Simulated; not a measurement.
# Cs2S (Pnma): the host for defect calculations, part 2 of 3

Aim: the runs on the perfect crystal Cs2S (Pnma) that a defect calculation needs first.

Plane-wave PAW DFT, LDA; single point of the host's primitive cell on a dense mesh (the session's first sound run).

So far: The structure; Primitive cell on a dense mesh; Self-consistent run.

**4. Defect free supercell relaxed from its symmetric sites**

This cell, the one that will hold the defects, is built from the relaxed host. Its coarser k-points can move the atoms a little, so it is relaxed from the symmetric sites, as the reference for the test of stability.

This step: plane-wave PAW DFT, LDA; relaxation of the defect-free supercell from its symmetric sites.

The input, pristine.symmetric/input.yaml:

```yaml
crystal:
  lattice:
    - [-8.2428210144, 5.1862888707, 10.1080324961]
    - [8.2428210144, -5.1862888707, 10.1080324961]
    - [8.2428210144, 5.1862888707, -10.1080324961]
  atoms:
    - { symbol: Cs, position: [0.037412679, 0.3976865514, 0.1102738724] }
    - { symbol: Cs, position: [0.037412679, 0.8976865514, 0.6102738724] }
    - { symbol: Cs, position: [0.537412679, 0.3976865514, 0.6102738724] }
    - { symbol: Cs, position: [0.537412679, 0.8976865514, 0.1102738724] }
    - { symbol: Cs, position: [0.462587321, 0.1023134486, 0.8897261276] }
    - { symbol: Cs, position: [0.462587321, 0.6023134486, 0.3897261276] }
    - { symbol: Cs, position: [0.962587321, 0.1023134486, 0.3897261276] }
    - { symbol: Cs, position: [0.962587321, 0.6023134486, 0.8897261276] }
    - { symbol: Cs, position: [0.462587321, 0.0728611935, 0.3602738724] }
    - { symbol: Cs, position: [0.462587321, 0.5728611935, 0.8602738724] }
    - { symbol: Cs, position: [0.962587321, 0.0728611935, 0.8602738724] }
    - { symbol: Cs, position: [0.962587321, 0.5728611935, 0.3602738724] }
    - { symbol: Cs, position: [0.037412679, 0.4271388065, 0.6397261276] }
    - { symbol: Cs, position: [0.037412679, 0.9271388065, 0.1397261276] }
    - { symbol: Cs, position: [0.537412679, 0.4271388065, 0.1397261276] }
    - { symbol: Cs, position: [0.537412679, 0.9271388065, 0.6397261276] }
    - { symbol: Cs, position: [0.3388394548, 0.1406471768, 0.551807722] }
    - { symbol: Cs, position: [0.3388394548, 0.6406471768, 0.051807722] }
    - { symbol: Cs, position: [0.8388394548, 0.1406471768, 0.051807722] }
    - { symbol: Cs, position: [0.8388394548, 0.6406471768, 0.551807722] }
    - { symbol: Cs, position: [0.1611605452, 0.3593528232, 0.448192278] }
    - { symbol: Cs, position: [0.1611605452, 0.8593528232, 0.948192278] }
    - { symbol: Cs, position: [0.6611605452, 0.3593528232, 0.948192278] }
    - { symbol: Cs, position: [0.6611605452, 0.8593528232, 0.448192278] }
    - { symbol: Cs, position: [0.1611605452, 0.2129682672, 0.801807722] }
    - { symbol: Cs, position: [0.1611605452, 0.7129682672, 0.301807722] }
    - { symbol: Cs, position: [0.6611605452, 0.2129682672, 0.301807722] }
    - { symbol: Cs, position: [0.6611605452, 0.7129682672, 0.801807722] }
    - { symbol: Cs, position: [0.3388394548, 0.2870317328, 0.198192278] }
    - { symbol: Cs, position: [0.3388394548, 0.7870317328, 0.698192278] }
    - { symbol: Cs, position: [0.8388394548, 0.2870317328, 0.698192278] }
    - { symbol: Cs, position: [0.8388394548, 0.7870317328, 0.198192278] }
    - { symbol: S, position: [0.1811960219, 0.4351406676, 0.0039446457] }
    - { symbol: S, position: [0.1811960219, 0.9351406676, 0.5039446457] }
    - { symbol: S, position: [0.6811960219, 0.4351406676, 0.5039446457] }
    - { symbol: S, position: [0.6811960219, 0.9351406676, 0.0039446457] }
    - { symbol: S, position: [0.3188039781, 0.0648593324, 0.9960553543] }
    - { symbol: S, position: [0.3188039781, 0.5648593324, 0.4960553543] }
    - { symbol: S, position: [0.8188039781, 0.0648593324, 0.4960553543] }
    - { symbol: S, position: [0.8188039781, 0.5648593324, 0.9960553543] }
    - { symbol: S, position: [0.3188039781, 0.3227486238, 0.7539446457] }
    - { symbol: S, position: [0.3188039781, 0.8227486238, 0.2539446457] }
    - { symbol: S, position: [0.8188039781, 0.3227486238, 0.2539446457] }
    - { symbol: S, position: [0.8188039781, 0.8227486238, 0.7539446457] }
    - { symbol: S, position: [0.1811960219, 0.1772513762, 0.2460553543] }
    - { symbol: S, position: [0.1811960219, 0.6772513762, 0.7460553543] }
    - { symbol: S, position: [0.6811960219, 0.1772513762, 0.7460553543] }
    - { symbol: S, position: [0.6811960219, 0.6772513762, 0.2460553543] }
basis:
  ecutwfc: 520
  xc_grid: 2
hamiltonian:
  xc: lda
kpoints:
  mp_grid: { grid: [1, 1, 1] }
scf:
  occupations: { method: fermi_dirac, width: 0.01 }
  max_iter: 80
output:
  forces: true
relax:
  f_tol: 0.01
  max_steps: 60
  escape_saddle: false
checkpoint:
  write: "../pristine.symmetric.run"
  compress: false
  write_wavefunctions: false
  write_every: 100000
```

Run with:

```console
$ dft run input.yaml --threads 4 --pin off --max-ram 7536MiB --backend cpu --events-out ev --progress --plain --runs-dir out
```

Numbers of over 12 decimals in the logs are rounded to 6 here.

The program printed:

```text
[... repeated set-up lines and file paths are left out, and long positions are rounded to six places ...]
[...]
Crystal: 48 atoms, lattice volume = 1728.459 Å³
Basis set: ecut = 520 eV, 46561 PW (Γ), exchange–correlation on 216×216×216 points (8 copies of the dense FFT grid, shifted against one another)
Bands: 240, of which v1, the nominal top of the filled ones, is band 192 counted from 1 (191 counted from 0)
Symmetry: 32 space group operations
[...]
k-points: 1
[...]
SCF iter   1: F=—  HF=-190122.564006 eV  |F-HF|=—  |Δ(HF+E_count)|=         —  Δρ=4.58e-3  dr2=5.81e-1  ethr=1.77e-3  ⟨swp⟩=9.0  Hψ=1194  notcnv=0  defer=25
[...]
SCF iter   6: F=-190122.406465 eV  HF=-190122.406465 eV  |F-HF|=1.41e-8  |Δ(HF+E_count)|=   4.97e-6  Δρ=2.79e-6  dr2=2.01e-7  ethr=6.51e-10  ⟨swp⟩=4.0  Hψ=787  notcnv=0
SCF 1 converged in 6 iterations: F = -190122.406465 eV  dr2 = 2.01e-7
[...]
relax step   1: F+E_penalty+E_count = -190122.40646536 eV  Δ(F+E_penalty+E_count) = +0.000e0 eV  max|allowed force component| = 2.941e-2 eV/Å  Δτ_max = 0.0000 Å  (6 SCF iters, dr2 threshold 2.50e-6 eV, accepted)
[... the SCF cycles and remarks between the steps are left out from here to the last step ...]
relax step   2: F+E_penalty+E_count = -190122.41339710 eV  Δ(F+E_penalty+E_count) = -6.932e-3 eV  max|allowed force component| = 1.206e-2 eV/Å  Δτ_max = 0.0099 Å  (6 SCF iters, accepted)
SCF iter   1: F=—  HF=-190122.414040 eV  |F-HF|=—  |Δ(HF+E_count)|=         —  Δρ=1.63e-4  dr2=5.32e-4  ethr=1.80e-6  ⟨swp⟩=6.0  Hψ=624  notcnv=0  defer=40
[...]
SCF iter   5: F=-190122.414929 eV  HF=-190122.414929 eV  |F-HF|=7.86e-9  |Δ(HF+E_count)|=   4.85e-8  Δρ=1.21e-6  dr2=4.36e-8  ethr=2.60e-11  ⟨swp⟩=4.0  Hψ=820  notcnv=0
SCF 3 converged in 5 iterations: F = -190122.414929 eV  dr2 = 4.36e-8
relax step   3: F+E_penalty+E_count = -190122.41492860 eV  Δ(F+E_penalty+E_count) = -1.531e-3 eV  max|allowed force component| = 3.531e-3 eV/Å  Δτ_max = 0.0084 Å  (5 SCF iters, accepted)
SCF converged after 5 iterations
Free energy (F): -190122.414929 eV
[...]
Internal energy: -190122.414929 eV  (E = F + TS)
E sigma→0 (E₀):  -190122.414929 eV
Fermi energy:    6.854393 eV
[...]
--- Forces (eV/Å), atoms counted from 1 ---
  atom   1  Cs     0.00252524     0.00000000     0.00130976
  atom   2  Cs     0.00252524     0.00000000     0.00130976
  atom   3  Cs     0.00252524    -0.00000000     0.00130976
  atom   4  Cs     0.00252524    -0.00000000     0.00130976
  atom   5  Cs    -0.00252524    -0.00000000    -0.00130976
  atom   6  Cs    -0.00252524    -0.00000000    -0.00130976
  atom   7  Cs    -0.00252524     0.00000000    -0.00130976
  atom   8  Cs    -0.00252524    -0.00000000    -0.00130976
  atom   9  Cs     0.00252524    -0.00000000    -0.00130976
  atom  10  Cs     0.00252524    -0.00000000    -0.00130976
  atom  11  Cs     0.00252524     0.00000000    -0.00130976
  atom  12  Cs     0.00252524     0.00000000    -0.00130976
  atom  13  Cs    -0.00252524    -0.00000000     0.00130976
  atom  14  Cs    -0.00252524    -0.00000000     0.00130976
  atom  15  Cs    -0.00252524     0.00000000     0.00130976
  atom  16  Cs    -0.00252524     0.00000000     0.00130976
  atom  17  Cs    -0.00029486    -0.00000000    -0.00079007
  atom  18  Cs    -0.00029486    -0.00000000    -0.00079007
  atom  19  Cs    -0.00029486    -0.00000000    -0.00079007
  atom  20  Cs    -0.00029486     0.00000000    -0.00079007
  atom  21  Cs     0.00029486     0.00000000     0.00079007
  atom  22  Cs     0.00029486     0.00000000     0.00079007
  atom  23  Cs     0.00029486    -0.00000000     0.00079007
  atom  24  Cs     0.00029486    -0.00000000     0.00079007
  atom  25  Cs    -0.00029486    -0.00000000     0.00079007
  atom  26  Cs    -0.00029486     0.00000000     0.00079007
  atom  27  Cs    -0.00029486     0.00000000     0.00079007
  atom  28  Cs    -0.00029486    -0.00000000     0.00079007
  atom  29  Cs     0.00029486    -0.00000000    -0.00079007
  atom  30  Cs     0.00029486    -0.00000000    -0.00079007
  atom  31  Cs     0.00029486    -0.00000000    -0.00079007
  atom  32  Cs     0.00029486    -0.00000000    -0.00079007
  atom  33  S      0.00353060     0.00000000    -0.00122559
  atom  34  S      0.00353060    -0.00000000    -0.00122559
  atom  35  S      0.00353060     0.00000000    -0.00122559
  atom  36  S      0.00353060     0.00000000    -0.00122559
  atom  37  S     -0.00353060    -0.00000000     0.00122559
  atom  38  S     -0.00353060    -0.00000000     0.00122559
  atom  39  S     -0.00353060    -0.00000000     0.00122559
  atom  40  S     -0.00353060     0.00000000     0.00122559
  atom  41  S      0.00353060     0.00000000     0.00122559
  atom  42  S      0.00353060     0.00000000     0.00122559
  atom  43  S      0.00353060    -0.00000000     0.00122559
  atom  44  S      0.00353060     0.00000000     0.00122559
  atom  45  S     -0.00353060    -0.00000000    -0.00122559
  atom  46  S     -0.00353060    -0.00000000    -0.00122559
  atom  47  S     -0.00353060    -0.00000000    -0.00122559
  atom  48  S     -0.00353060    -0.00000000    -0.00122559
  max |Σ_I F_I| component: 3.47e-18 eV/Å
--- Relaxed structure (3 steps of the walk, 3 accepted, 0 SCFs on fresh bases) ---
  F+E_penalty+E_count = -190122.41492860 eV   max|allowed force component| = 3.531e-3 eV/Å
  atoms:
    - { symbol: Cs, position: [0.038213, 0.398996, 0.110783] }
    - { symbol: Cs, position: [0.038213, 0.898996, 0.610783] }
    - { symbol: Cs, position: [0.538213, 0.398996, 0.610783] }
    - { symbol: Cs, position: [0.538213, 0.898996, 0.110783] }
    - { symbol: Cs, position: [0.461787, 0.101004, 0.889217] }
    - { symbol: Cs, position: [0.461787, 0.601004, 0.389217] }
    - { symbol: Cs, position: [0.961787, 0.101004, 0.389217] }
    - { symbol: Cs, position: [0.961787, 0.601004, 0.889217] }
    - { symbol: Cs, position: [0.461787, 0.072570, 0.360783] }
    - { symbol: Cs, position: [0.461787, 0.572570, 0.860783] }
    - { symbol: Cs, position: [0.961787, 0.072570, 0.860783] }
    - { symbol: Cs, position: [0.961787, 0.572570, 0.360783] }
    - { symbol: Cs, position: [0.038213, 0.427430, 0.639217] }
    - { symbol: Cs, position: [0.038213, 0.927430, 0.139217] }
    - { symbol: Cs, position: [0.538213, 0.427430, 0.139217] }
    - { symbol: Cs, position: [0.538213, 0.927430, 0.639217] }
    - { symbol: Cs, position: [0.338422, 0.140982, 0.552559] }
    - { symbol: Cs, position: [0.338422, 0.640982, 0.052559] }
    - { symbol: Cs, position: [0.838422, 0.140982, 0.052559] }
    - { symbol: Cs, position: [0.838422, 0.640982, 0.552559] }
    - { symbol: Cs, position: [0.161578, 0.359018, 0.447441] }
    - { symbol: Cs, position: [0.161578, 0.859018, 0.947441] }
    - { symbol: Cs, position: [0.661578, 0.359018, 0.947441] }
    - { symbol: Cs, position: [0.661578, 0.859018, 0.447441] }
    - { symbol: Cs, position: [0.161578, 0.214137, 0.802559] }
    - { symbol: Cs, position: [0.161578, 0.714137, 0.302559] }
    - { symbol: Cs, position: [0.661578, 0.214137, 0.302559] }
    - { symbol: Cs, position: [0.661578, 0.714137, 0.802559] }
    - { symbol: Cs, position: [0.338422, 0.285863, 0.197441] }
    - { symbol: Cs, position: [0.338422, 0.785863, 0.697441] }
    - { symbol: Cs, position: [0.838422, 0.285863, 0.697441] }
    - { symbol: Cs, position: [0.838422, 0.785863, 0.197441] }
    - { symbol: S, position: [0.181675, 0.435156, 0.003481] }
    - { symbol: S, position: [0.181675, 0.935156, 0.503481] }
    - { symbol: S, position: [0.681675, 0.435156, 0.503481] }
    - { symbol: S, position: [0.681675, 0.935156, 0.003481] }
    - { symbol: S, position: [0.318325, 0.064844, 0.996519] }
    - { symbol: S, position: [0.318325, 0.564844, 0.496519] }
    - { symbol: S, position: [0.818325, 0.064844, 0.496519] }
    - { symbol: S, position: [0.818325, 0.564844, 0.996519] }
    - { symbol: S, position: [0.318325, 0.321806, 0.753481] }
    - { symbol: S, position: [0.318325, 0.821806, 0.253481] }
    - { symbol: S, position: [0.818325, 0.321806, 0.253481] }
    - { symbol: S, position: [0.818325, 0.821806, 0.753481] }
    - { symbol: S, position: [0.181675, 0.178194, 0.246519] }
    - { symbol: S, position: [0.181675, 0.678194, 0.746519] }
    - { symbol: S, position: [0.681675, 0.178194, 0.746519] }
    - { symbol: S, position: [0.681675, 0.678194, 0.246519] }
```

Elapsed: 13 s, on 4 threads of Intel Xeon 6975P-C (Granite Rapids), shared host; peak memory 2.1 GiB.

Step by step:

```tsv
step	energy less that of the first step (eV)	largest force component (eV/Å)
1	0.0000	0.0294
2	-0.0069	0.0121
3	-0.0085	0.0035
```

Forces are held to the 32 operations that the run works with; a distortion that breaks them can't arise in this run.

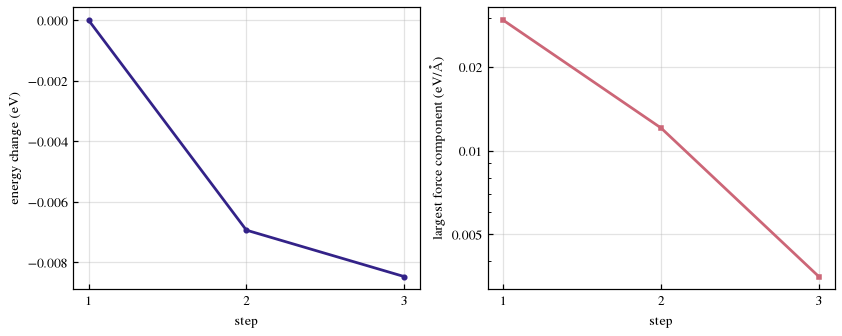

Energy and largest force along the relaxation.

The atoms that moved most (Å):

```tsv
atom	dx	dy	dz	length
Cs12	0.008	0.000	-0.016	0.018
Cs15	-0.008	0.000	0.016	0.018
Cs10	0.008	0.000	-0.016	0.018
Cs9	0.008	0.000	-0.016	0.018
Cs14	-0.008	0.000	0.016	0.018
Cs13	-0.008	0.000	0.016	0.018
Cs11	0.008	0.000	-0.016	0.018
Cs16	-0.008	0.000	0.016	0.018
```

(Continued in part 3 of 3.)

[Logs are printed without paths, hosts, clocks, repeated set-up lines and the standing remarks that a program may print on its own settings, such as how far it seeks lower states.]

[Hosts, paths, dates, database ids (printed as entryN), source tags and the programs' standing remarks are cut or masked in the printed files.]

[Runs of the host that timed out are not shown.]

[For some hosts the program warned that the k-mesh of the response run may be too coarse for force constants and the static dielectric constant; such warnings are not always shown.]

[The program warned that the k-mesh of a response run behind this text may be too coarse: force constants, and the static dielectric constant and all else formed from them, are not shown converged.]
